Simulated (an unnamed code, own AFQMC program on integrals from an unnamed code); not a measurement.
# VN2H4SF (singlet): quantum Monte Carlo beside coupled cluster, def2-SVP

Aim: compute VN2H4SF (singlet) with auxiliary-field quantum Monte Carlo on the same integrals as coupled cluster, and set the energies side by side.

Program: unnamed code, Gaussian basis, and an in-house AFQMC program on its integrals; all values are calculated. Level of theory: def2-SVP, frozen cores. These are calculated values, not measurements.

To be run: PBE (unrestricted); CCSD(T) on RHF; r2SCAN (unrestricted); CCSD(T) on RHF; PBE0 (unrestricted); B3LYP (unrestricted); CCSD(T) on RHF; wB97M-V (unrestricted); PBE (unrestricted); r2SCAN (unrestricted); PBE0 (unrestricted); B2PLYP (unrestricted); B3LYP (unrestricted); wB97M-V (unrestricted); B2PLYP (unrestricted); Phaseless AFQMC, CISD trial on RHF; UHF; CCSD(T) on UHF.

3 further runs of the same task are left out: 3 that didn't finish.

### 1 What is computed

The geometry is a PBE0/def2-SVP stationary point (not a proven minimum).

9 atoms, charge 0, spin multiplicity 1.

Atoms are counted from 1 here; the program's logs count them from 0.

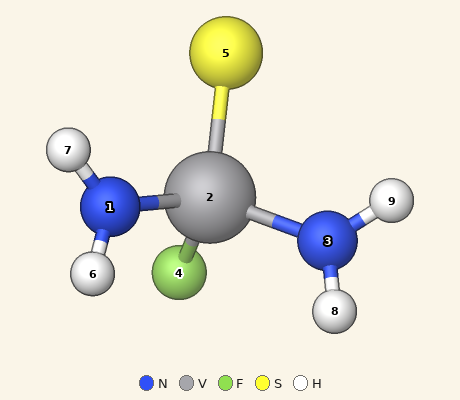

The structure; nitrogen blue, vanadium grey, fluorine green, sulfur yellow, hydrogen white; atoms are numbered from 1 in the order of the file.

### 2 PBE (unrestricted)

File in.yaml:

```yaml
crystal:
  periodic: [false, false, false]
  atoms:
    - {symbol: N, position_ang: [-1.067657, 0.977181, -0.509066]}
    - {symbol: V, position_ang: [0.330809, -0.158744, -0.494617]}
    - {symbol: N, position_ang: [0.615744, -0.833966, 1.151618]}
    - {symbol: F, position_ang: [-0.031404, -1.471620, -1.560587]}
    - {symbol: S, position_ang: [1.952489, 0.873189, -1.012898]}
    - {symbol: H, position_ang: [-1.992502, 0.674007, -0.207844]}
    - {symbol: H, position_ang: [-1.054635, 1.963099, -0.749605]}
    - {symbol: H, position_ang: [-0.118502, -1.333244, 1.650674]}
    - {symbol: H, position_ang: [1.454158, -0.736202, 1.715125]}
basis:
  gaussian: {orbitals: def2-SVP}
magnetization: {spin_polarized: true, initial_magnetization: 0}
hamiltonian: {xc: {name: PBE}}
output: {orbitals: {seedname: orbitals}}
```

On the command line:

```console
$ dft run in.yaml --threads 1 --pin off --events-out ev --progress --plain --max-ram 8192MiB --backend cpu
```

Output:

```text
Functional definition: PBE
  name "PBE"
  cite "Perdew, Burke & Ernzerhof, Phys. Rev. Lett. 77, 3865 (1996) doi:10.1103/PhysRevLett.77.3865"
  parent pbe
  parameter kappa = 0.804
  parameter beta = 0.06672455060314922
  exchange = pbe_x(kappa = kappa, mu = beta*pi^2/3)
  correlation = pbe_c(beta = beta)
1311 factors; their error is unknown
mean field evaluation 1: about -42242.4701 eV, gradient 6.8e1 eV
mean field evaluation 2: about -42122.3677 eV, gradient 1.6e2 eV
mean field evaluation 4: about -42149.9184 eV, gradient 1.7e2 eV
mean field evaluation 8: about -42261.9473 eV, gradient 1.4e-1 eV
mean field -42261.94739431 eV, -1553.0979205642 hartree, gradient 1.0e-5 eV, S^2 0.000000; 0 other end points of the search recorded, 0 dependent functions left out
reference -42261.94748397 eV, -1553.0979238591 hartree; 33, 33 occupied and 78, 78 virtual orbitals, 1311 factors
Total energy: -42261.94748397 eV, -1553.0979238591 hartree
```

Wall time 6 s (1 thread of AMD EPYC 7R13 (Zen 3), shared host); peak memory 0.71 GiB.

From the report: ⟨S²⟩ of the determinant 0.000 (pure singlet: 0.00).

### 3 CCSD(T) on RHF

in.yaml, as its differences from that of step 2:

```diff
@@ -14,4 +14,3 @@
   gaussian: {orbitals: def2-SVP}
-magnetization: {spin_polarized: true, initial_magnetization: 0}
-hamiltonian: {xc: {name: PBE}}
-output: {orbitals: {seedname: orbitals}}
+magnetization: {spin_polarized: false}
+correlation: {method: ccsd_t, electrons: outside_noble_gas, hamiltonian_folder: ham}
```

On the command line:

```console
$ dft run in.yaml --threads 1 --pin off --events-out ev --progress --plain --max-ram 24576MiB --backend cuda --devices 0, --max-vram 18GiB
```

Output (excerpt; [...] marks lines left out):

```text
Functional definition: HF
  name "HF"
  cite "Fock, Z. Phys. 61, 126 (1930) doi:10.1007/BF01340294"
  parent pbe
[...]
1130 factors; integrals over basis functions are off by at most 1.3e-3 eV
[...]
mean field -42194.70920335 eV, -1550.6269626219 hartree, gradient 2.5e-6 eV, S^2 0.000000; 4 other end points of the search recorded, 0 dependent functions left out; unrestricted orbitals would lower it
[...]
unrestricted determinant -42195.89041650 eV, -1550.6703714046 hartree, S^2 0.8990
17 core orbitals not correlated: weight in the atoms' cores, before any rotation towards them, 0.994 or more for the frozen orbitals, at most 0.005 for the correlated occupied ones
reference -42194.70920335 eV, -1550.6269626219 hartree; 16, 16 occupied and 78, 78 virtual orbitals, 1130 factors
second order -27.12726800 eV of doubles, -0.00000000 eV of singles
cycle   1  -21.48387188 eV  change     5.6e0 eV  update   5.3e-1
[...]
cycle  15  -25.29670871 eV  change    2.0e-5 eV  update   2.3e-5
perturbative correction -1.98422253 eV, -0.0729188332 hartree
Total energy: -42221.99013459 eV, -1551.6295183535 hartree
```

It took 13 s on 1 × NVIDIA H100 80GB HBM3 with 1 thread of AMD EPYC 7R13 (Zen 3), shared host; peak host memory 0.78 GiB.

From the report: correlation -27.2809 eV; T1 0.040; largest double amplitude 0.09.

This run also writes the integrals to the folder ham.

### 4 r2SCAN (unrestricted)

in.yaml, as its differences from that of step 3:

```diff
@@ -14,3 +14,3 @@
   gaussian: {orbitals: def2-SVP}
-magnetization: {spin_polarized: false}
-correlation: {method: ccsd_t, electrons: outside_noble_gas, hamiltonian_folder: ham}
+magnetization: {spin_polarized: true, initial_magnetization: 0}
+hamiltonian: {xc: {name: r2SCAN}}
```

On the command line:

```console
$ dft run in.yaml --threads 1 --pin off --events-out ev --progress --plain --max-ram 8192MiB --backend cpu
```

Output:

```text
Functional definition: r2SCAN
  name "r2SCAN"
  cite "Furness, Kaplan, Ning, Perdew & Sun, J. Phys. Chem. Lett. 11, 8208 (2020) doi:10.1021/acs.jpclett.0c02405"
  cite "Furness, Kaplan, Ning, Perdew & Sun, J. Phys. Chem. Lett. 11, 9248 (2020) doi:10.1021/acs.jpclett.0c03077"
  parent r2scan
  parameter k0 = 0.174
  parameter k1 = 0.065
  parameter a1 = 4.9479
  exchange = r2scan_x(k0 = k0, k1 = k1, a1 = a1)
  correlation = r2scan_c
1311 factors; their error is unknown
mean field evaluation 1: about -42258.9531 eV, gradient 6.1e1 eV
mean field evaluation 2: about -42105.4747 eV, gradient 1.9e2 eV
mean field evaluation 4: about -42179.5996 eV, gradient 1.6e2 eV
mean field evaluation 8: about -42274.3893 eV, gradient 1.4e-1 eV
mean field evaluation 16: about -42272.8398 eV, gradient 1.1e1 eV
mean field -42274.38933269 eV, -1553.5551533662 hartree, gradient 2.0e-5 eV, S^2 0.000000; 1 other end points of the search recorded, 0 dependent functions left out
reference -42274.38937630 eV, -1553.5551549688 hartree; 33, 33 occupied and 78, 78 virtual orbitals, 1311 factors
Total energy: -42274.38937630 eV, -1553.5551549688 hartree
```

It took 15 s on 1 thread of AMD EPYC 7R13 (Zen 3), shared host; peak memory 0.71 GiB.

From the report: ⟨S²⟩ of the determinant 0.000 (pure singlet: 0.00).

### 5 CCSD(T) on RHF

in.yaml, as its differences from that of step 4:

```diff
@@ -13,4 +13,4 @@
 basis:
-  gaussian: {orbitals: def2-SVP}
-magnetization: {spin_polarized: true, initial_magnetization: 0}
-hamiltonian: {xc: {name: r2SCAN}}
+  gaussian: {orbitals: def2-TZVPP}
+magnetization: {spin_polarized: false}
+correlation: {method: ccsd_t, electrons: outside_noble_gas}
```

On the command line:

```console
$ dft run in.yaml --threads 1 --pin off --events-out ev --progress --plain --max-ram 24576MiB --backend cuda --devices 0, --max-vram 18GiB
```

Output (excerpt; [...] marks lines left out):

```text
Functional definition: HF
  name "HF"
  cite "Fock, Z. Phys. 61, 126 (1930) doi:10.1007/BF01340294"
  parent pbe
[...]
1599 factors; integrals over basis functions are off by at most 1.2e-3 eV
[...]
mean field -42209.64072001 eV, -1551.1756857382 hartree, gradient 5.0e-6 eV, S^2 0.000000; 1 other end points of the search recorded, 0 dependent functions left out; unrestricted orbitals would lower it
[...]
unrestricted determinant -42210.67814574 eV, -1551.2138104307 hartree, S^2 0.8845
17 core orbitals not correlated: weight in the atoms' cores, before any rotation towards them, 0.992 or more for the frozen orbitals, at most 0.006 for the correlated occupied ones
reference -42209.64072001 eV, -1551.1756857382 hartree; 16, 16 occupied and 222, 222 virtual orbitals, 1599 factors
second order -33.03948368 eV of doubles, -0.00000000 eV of singles
cycle   1  -27.29417782 eV  change     5.7e0 eV  update   5.1e-1
[...]
cycle  14  -31.05756295 eV  change   -4.4e-6 eV  update   3.2e-5
perturbative correction -2.55166146 eV, -0.0937718290 hartree
Total energy: -42243.24994442 eV, -1552.4108019542 hartree
```

It took 18 s on 1 × NVIDIA H100 80GB HBM3 with 1 thread of AMD EPYC 7R13 (Zen 3), shared host; peak host memory 0.92 GiB.

From the report: correlation -33.6092 eV; T1 0.039; largest double amplitude 0.08.

### 6 PBE0 (unrestricted)

in.yaml, as its differences from that of step 5:

```diff
@@ -13,4 +13,5 @@
 basis:
-  gaussian: {orbitals: def2-TZVPP}
-magnetization: {spin_polarized: false}
-correlation: {method: ccsd_t, electrons: outside_noble_gas}
+  gaussian: {orbitals: def2-SVP}
+magnetization: {spin_polarized: true, initial_magnetization: 0}
+hamiltonian: {xc: {name: PBE0}}
+output: {orbitals: {seedname: orbitals}}
```

On the command line:

```console
$ dft run in.yaml --threads 1 --pin off --events-out ev --progress --plain --max-ram 8192MiB --backend cpu
```

Output:

```text
Functional definition: PBE0
  name "PBE0"
  cite "Adamo & Barone, J. Chem. Phys. 110, 6158 (1999) doi:10.1063/1.478522"
  cite "Perdew, Burke & Ernzerhof, Phys. Rev. Lett. 77, 3865 (1996) doi:10.1103/PhysRevLett.77.3865"
  parent pbe
  parameter a = 0.25
  parameter kappa = 0.804
  parameter beta = 0.06672455060314922
  exchange = (1 - a)*pbe_x(kappa = kappa, mu = beta*pi^2/3) + a*exact_x
  correlation = pbe_c(beta = beta)
1130 factors; integrals over basis functions are off by at most 1.3e-3 eV
mean field evaluation 1: about -42248.9373 eV, gradient 5.8e1 eV
mean field evaluation 2: about -42051.8049 eV, gradient 2.4e2 eV
mean field evaluation 4: about -42235.6786 eV, gradient 8.6e1 eV
mean field evaluation 8: about -42261.6895 eV, gradient 3.4e-1 eV
mean field evaluation 16: about -42261.8592 eV, gradient 4.5e-3 eV
mean field -42261.85916217 eV, -1553.0946780929 hartree, gradient 2.5e-5 eV, S^2 0.000000; 1 other end points of the search recorded, 0 dependent functions left out
reference -42261.85922957 eV, -1553.0946805696 hartree; 33, 33 occupied and 78, 78 virtual orbitals, 1130 factors
Total energy: -42261.85922957 eV, -1553.0946805696 hartree
```

Wall time 10 s (1 thread of AMD EPYC 7R13 (Zen 3), shared host); peak memory 0.71 GiB.

From the report: ⟨S²⟩ of the determinant 0.000 (pure singlet: 0.00).

### 7 B3LYP (unrestricted)

in.yaml, as its differences from that of step 6:

```diff
@@ -15,3 +15,2 @@
 magnetization: {spin_polarized: true, initial_magnetization: 0}
-hamiltonian: {xc: {name: PBE0}}
-output: {orbitals: {seedname: orbitals}}
+hamiltonian: {xc: {name: B3LYP}}
```

Same command.

Output (excerpt; [...] marks lines left out):

```text
Functional definition: B3LYP
  name "B3LYP"
  cite "Stephens, Devlin, Chabalowski & Frisch, J. Phys. Chem. 98, 11623 (1994) doi:10.1021/j100096a001"
  cite "Becke, Phys. Rev. A 38, 3098 (1988) doi:10.1103/PhysRevA.38.3098"
  cite "Lee, Yang & Parr, Phys. Rev. B 37, 785 (1988) doi:10.1103/PhysRevB.37.785"
  cite "Vosko, Wilk & Nusair, Can. J. Phys. 58, 1200 (1980) doi:10.1139/p80-159"
[...]
1130 factors; integrals over basis functions are off by at most 1.3e-3 eV
[...]
mean field -42278.57049507 eV, -1553.7088082496 hartree, gradient 2.6e-5 eV, S^2 0.000000; 1 other end points of the search recorded, 0 dependent functions left out
reference -42278.57083399 eV, -1553.7088207044 hartree; 33, 33 occupied and 78, 78 virtual orbitals, 1130 factors
Total energy: -42278.57083399 eV, -1553.7088207044 hartree
```

Run time: 9.5 s. Hardware: 1 thread of AMD EPYC 7R13 (Zen 3), shared host; peak memory 0.71 GiB.

From the report: ⟨S²⟩ of the determinant 0.000 (pure singlet: 0.00).

### 8 CCSD(T) on RHF

in.yaml, as its differences from that of step 7:

```diff
@@ -13,4 +13,4 @@
 basis:
-  gaussian: {orbitals: def2-SVP}
-magnetization: {spin_polarized: true, initial_magnetization: 0}
-hamiltonian: {xc: {name: B3LYP}}
+  gaussian: {orbitals: "def2-QZVPP.json"}
+magnetization: {spin_polarized: false}
+correlation: {method: ccsd_t, electrons: outside_noble_gas}
```

On the command line:

```console
$ dft run in.yaml --threads 1 --pin off --events-out ev --progress --plain --max-ram 24576MiB --backend cuda --devices 0, --max-vram 18GiB
```

Output (excerpt; [...] marks lines left out):

```text
Functional definition: HF
  name "HF"
  cite "Fock, Z. Phys. 61, 126 (1930) doi:10.1007/BF01340294"
  parent pbe
[...]
2782 factors; integrals over basis functions are off by at most 8.4e-4 eV
[...]
mean field -42210.68883428 eV, -1551.2142032271 hartree, gradient 4.5e-6 eV, S^2 0.000000; 0 other end points of the search recorded, 0 dependent functions left out; unrestricted orbitals would lower it
[...]
unrestricted determinant -42211.73839038 eV, -1551.2527737027 hartree, S^2 0.8863
17 core orbitals not correlated: weight in the atoms' cores, before any rotation towards them, 0.992 or more for the frozen orbitals, at most 0.006 for the correlated occupied ones
reference -42210.68883428 eV, -1551.2142032271 hartree; 16, 16 occupied and 421, 421 virtual orbitals, 2782 factors
second order -35.17743926 eV of doubles, -0.00000000 eV of singles
cycle   1  -29.09894735 eV  change     6.1e0 eV  update   5.1e-1
[...]
cycle  14  -32.89016454 eV  change   -6.3e-6 eV  update   3.2e-5
perturbative correction -2.72862518 eV, -0.1002751258 hartree
Total energy: -42246.30762399 eV, -1552.5231696059 hartree
```

It took 46 s on 1 × NVIDIA H100 80GB HBM3 with 1 thread of AMD EPYC 7R13 (Zen 3), shared host; peak host memory 2.8 GiB.

From the report: correlation -35.6188 eV; T1 0.039; largest double amplitude 0.06.

### 9 wB97M-V (unrestricted)

in.yaml, as its differences from that of step 8:

```diff
@@ -13,4 +13,5 @@
 basis:
-  gaussian: {orbitals: "def2-QZVPP.json"}
-magnetization: {spin_polarized: false}
-correlation: {method: ccsd_t, electrons: outside_noble_gas}
+  gaussian: {orbitals: def2-SVP}
+magnetization: {spin_polarized: true, initial_magnetization: 0}
+hamiltonian: {xc: {name: wB97M-V}}
+output: {orbitals: {seedname: orbitals}}
```

On the command line:

```console
$ dft run in.yaml --threads 1 --pin off --events-out ev --progress --plain --max-ram 8192MiB --backend cpu
```

Output (excerpt; [...] marks lines left out):

```text
Functional definition: wB97M-V
  name "wB97M-V"
  cite "Mardirossian & Head-Gordon, J. Chem. Phys. 144, 214110 (2016) doi:10.1063/1.4952647"
  cite "Becke, J. Chem. Phys. 107, 8554 (1997) doi:10.1063/1.475007"
  cite "Vydrov & Van Voorhis, J. Chem. Phys. 133, 244103 (2010) doi:10.1063/1.3521275"
  # Of w^i u^j: cxij and so on, Table III.
[...]
  gx(w, u) = 1 - cx + cx01*u + cx10*w
  gss(w, u) = css00 + css04*u^4 + css10*w + css20*w^2 + css43*w^4*u^3
  gos(w, u) = cos00 + cos10*w + (cos20 + cos21*u)*w^2 + (cos60 + cos61*u)*w^6
[...]
      + integral(e_c_pw_mod_opposite_spin*gos(b97_w_opposite, b97_u_opposite)) + vv10(b, c)
1130 factors; integrals over basis functions are off by at most 1.3e-3 eV
271 factors; integrals over basis functions are off by at most 3.9e-5 eV
[...]
mean field -42272.66937190 eV, -1553.4919459729 hartree, gradient 2.3e-5 eV, S^2 0.000000; 1 other end points of the search recorded, 0 dependent functions left out
reference -42272.66947650 eV, -1553.4919498170 hartree; 33, 33 occupied and 78, 78 virtual orbitals, 1130 factors
Total energy: -42272.66947650 eV, -1553.4919498170 hartree
```

Run time: 38 s. Hardware: 1 thread of AMD EPYC 7R13 (Zen 3), shared host; peak memory 0.71 GiB.

From the report: ⟨S²⟩ of the determinant 0.000 (pure singlet: 0.00).

### 10 PBE (unrestricted)

in.yaml, as its differences from that of step 9:

```diff
@@ -13,5 +13,5 @@
 basis:
-  gaussian: {orbitals: def2-SVP}
+  gaussian: {orbitals: def2-TZVP}
 magnetization: {spin_polarized: true, initial_magnetization: 0}
-hamiltonian: {xc: {name: wB97M-V}}
+hamiltonian: {xc: {name: PBE}}
 output: {orbitals: {seedname: orbitals}}
```

On the command line:

```console
$ dft run in.yaml --threads 1 --pin off --events-out ev --progress --plain --max-ram 24576MiB --backend cuda --devices 0, --max-vram 18GiB
```

Output:

```text
Functional definition: PBE
  name "PBE"
  cite "Perdew, Burke & Ernzerhof, Phys. Rev. Lett. 77, 3865 (1996) doi:10.1103/PhysRevLett.77.3865"
  parent pbe
  parameter kappa = 0.804
  parameter beta = 0.06672455060314922
  exchange = pbe_x(kappa = kappa, mu = beta*pi^2/3)
  correlation = pbe_c(beta = beta)
1337 factors; their error is unknown
mean field evaluation 1: about -42245.8655 eV, gradient 8.9e1 eV
mean field evaluation 2: about -41909.3398 eV, gradient 2.4e2 eV
mean field evaluation 4: about -42250.0256 eV, gradient 7.8e1 eV
mean field evaluation 8: about -42256.9239 eV, gradient 8.2e1 eV
mean field evaluation 16: about -42276.1766 eV, gradient 1.7e-5 eV
mean field -42276.17658133 eV, -1553.6208335423 hartree, gradient 1.7e-5 eV, S^2 0.000000; 0 other end points of the search recorded, 0 dependent functions left out
reference -42276.17662464 eV, -1553.6208351339 hartree; 33, 33 occupied and 166, 166 virtual orbitals, 1337 factors
Total energy: -42276.17662464 eV, -1553.6208351339 hartree
```

Run time: 7.5 s. Hardware: 1 × NVIDIA H100 80GB HBM3 with 1 thread of AMD EPYC 7R13 (Zen 3), shared host; peak host memory 0.83 GiB.

From the report: ⟨S²⟩ of the determinant 0.000 (pure singlet: 0.00).

### 11 r2SCAN (unrestricted)

in.yaml, as its differences from that of step 10:

```diff
@@ -15,3 +15,2 @@
 magnetization: {spin_polarized: true, initial_magnetization: 0}
-hamiltonian: {xc: {name: PBE}}
-output: {orbitals: {seedname: orbitals}}
+hamiltonian: {xc: {name: r2SCAN}}
```

Same command.

Output:

```text
Functional definition: r2SCAN
  name "r2SCAN"
  cite "Furness, Kaplan, Ning, Perdew & Sun, J. Phys. Chem. Lett. 11, 8208 (2020) doi:10.1021/acs.jpclett.0c02405"
  cite "Furness, Kaplan, Ning, Perdew & Sun, J. Phys. Chem. Lett. 11, 9248 (2020) doi:10.1021/acs.jpclett.0c03077"
  parent r2scan
  parameter k0 = 0.174
  parameter k1 = 0.065
  parameter a1 = 4.9479
  exchange = r2scan_x(k0 = k0, k1 = k1, a1 = a1)
  correlation = r2scan_c
1337 factors; their error is unknown
mean field evaluation 1: about -42266.2265 eV, gradient 7.5e1 eV
mean field evaluation 2: about -42142.7673 eV, gradient 1.5e2 eV
mean field evaluation 4: about -42279.8952 eV, gradient 4.9e1 eV
mean field evaluation 8: about -42288.4693 eV, gradient 1.5e0 eV
mean field evaluation 16: about -42288.4640 eV, gradient 9.1e-3 eV
mean field -42288.46401107 eV, -1554.0723882564 hartree, gradient 1.7e-5 eV, S^2 0.000000; 1 other end points of the search recorded, 0 dependent functions left out
reference -42288.46402545 eV, -1554.0723887848 hartree; 33, 33 occupied and 166, 166 virtual orbitals, 1337 factors
Total energy: -42288.46402545 eV, -1554.0723887848 hartree
```

Run time: 12 s. Hardware: 1 × NVIDIA H100 80GB HBM3 with 1 thread of AMD EPYC 7R13 (Zen 3), shared host; peak host memory 0.91 GiB.

From the report: ⟨S²⟩ of the determinant 0.000 (pure singlet: 0.00).

### 12 PBE0 (unrestricted)

in.yaml, as its differences from that of step 11:

```diff
@@ -15,2 +15,3 @@
 magnetization: {spin_polarized: true, initial_magnetization: 0}
-hamiltonian: {xc: {name: r2SCAN}}
+hamiltonian: {xc: {name: PBE0}}
+output: {orbitals: {seedname: orbitals}}
```

The command is unchanged.

Output:

```text
Functional definition: PBE0
  name "PBE0"
  cite "Adamo & Barone, J. Chem. Phys. 110, 6158 (1999) doi:10.1063/1.478522"
  cite "Perdew, Burke & Ernzerhof, Phys. Rev. Lett. 77, 3865 (1996) doi:10.1103/PhysRevLett.77.3865"
  parent pbe
  parameter a = 0.25
  parameter kappa = 0.804
  parameter beta = 0.06672455060314922
  exchange = (1 - a)*pbe_x(kappa = kappa, mu = beta*pi^2/3) + a*exact_x
  correlation = pbe_c(beta = beta)
1420 factors; their error is unknown
mean field evaluation 1: about -42261.9026 eV, gradient 6.2e1 eV
mean field evaluation 2: about -42167.3607 eV, gradient 1.8e2 eV
mean field evaluation 4: about -42254.2206 eV, gradient 8.4e1 eV
mean field evaluation 8: about -42276.0166 eV, gradient 1.8e-1 eV
mean field evaluation 16: about -42274.6220 eV, gradient 1.2e1 eV
mean field -42276.01663963 eV, -1553.6149557933 hartree, gradient 1.5e-5 eV, S^2 0.000000; 1 other end points of the search recorded, 0 dependent functions left out
reference -42276.01667132 eV, -1553.6149569577 hartree; 33, 33 occupied and 166, 166 virtual orbitals, 1420 factors
Total energy: -42276.01667132 eV, -1553.6149569577 hartree
```

It took 12 s on 1 × NVIDIA H100 80GB HBM3 with 1 thread of AMD EPYC 7R13 (Zen 3), shared host; peak host memory 0.84 GiB.

From the report: ⟨S²⟩ of the determinant 0.000 (pure singlet: 0.00).

### 13 B2PLYP (unrestricted)

in.yaml, as its differences from that of step 12:

```diff
@@ -13,5 +13,5 @@
 basis:
-  gaussian: {orbitals: def2-TZVP}
+  gaussian: {orbitals: def2-SVP}
 magnetization: {spin_polarized: true, initial_magnetization: 0}
-hamiltonian: {xc: {name: PBE0}}
-output: {orbitals: {seedname: orbitals}}
+hamiltonian: {xc: {name: B2PLYP}}
+correlation: {electrons: outside_noble_gas}
```

On the command line:

```console
$ dft run in.yaml --threads 1 --pin off --events-out ev --progress --plain --max-ram 8192MiB --backend cpu
```

Output (excerpt; [...] marks lines left out):

```text
Functional definition: B2PLYP
  name "B2PLYP"
  cite "Grimme, J. Chem. Phys. 124, 034108 (2006) doi:10.1063/1.2148954"
  cite "Becke, Phys. Rev. A 38, 3098 (1988) doi:10.1103/PhysRevA.38.3098"
  cite "Lee, Yang & Parr, Phys. Rev. B 37, 785 (1988) doi:10.1103/PhysRevB.37.785"
[...]
1130 factors; integrals over basis functions are off by at most 1.3e-3 eV
[...]
mean field -42252.06880669 eV, -1552.7348891650 hartree, gradient 5.6e-6 eV, S^2 0.000000; 6 other end points of the search recorded, 0 dependent functions left out
17 core orbitals not correlated: weight in the atoms' cores, before any rotation towards them, 0.994 or more for the frozen orbitals, at most 0.005 for the correlated occupied ones
reference -42252.06901609 eV, -1552.7348968602 hartree; 16, 16 occupied and 78, 78 virtual orbitals, 1130 factors
second order -36.82747212 eV of doubles, -0.00000000 eV of singles
Total energy: -42262.01243356 eV, -1553.1003107125 hartree
```

It took 41 s on 1 thread of AMD EPYC 7R13 (Zen 3), shared host; peak memory 0.71 GiB.

From the report: ⟨S²⟩ of the determinant 0.000 (pure singlet: 0.00).

[end of part 1 of 2]
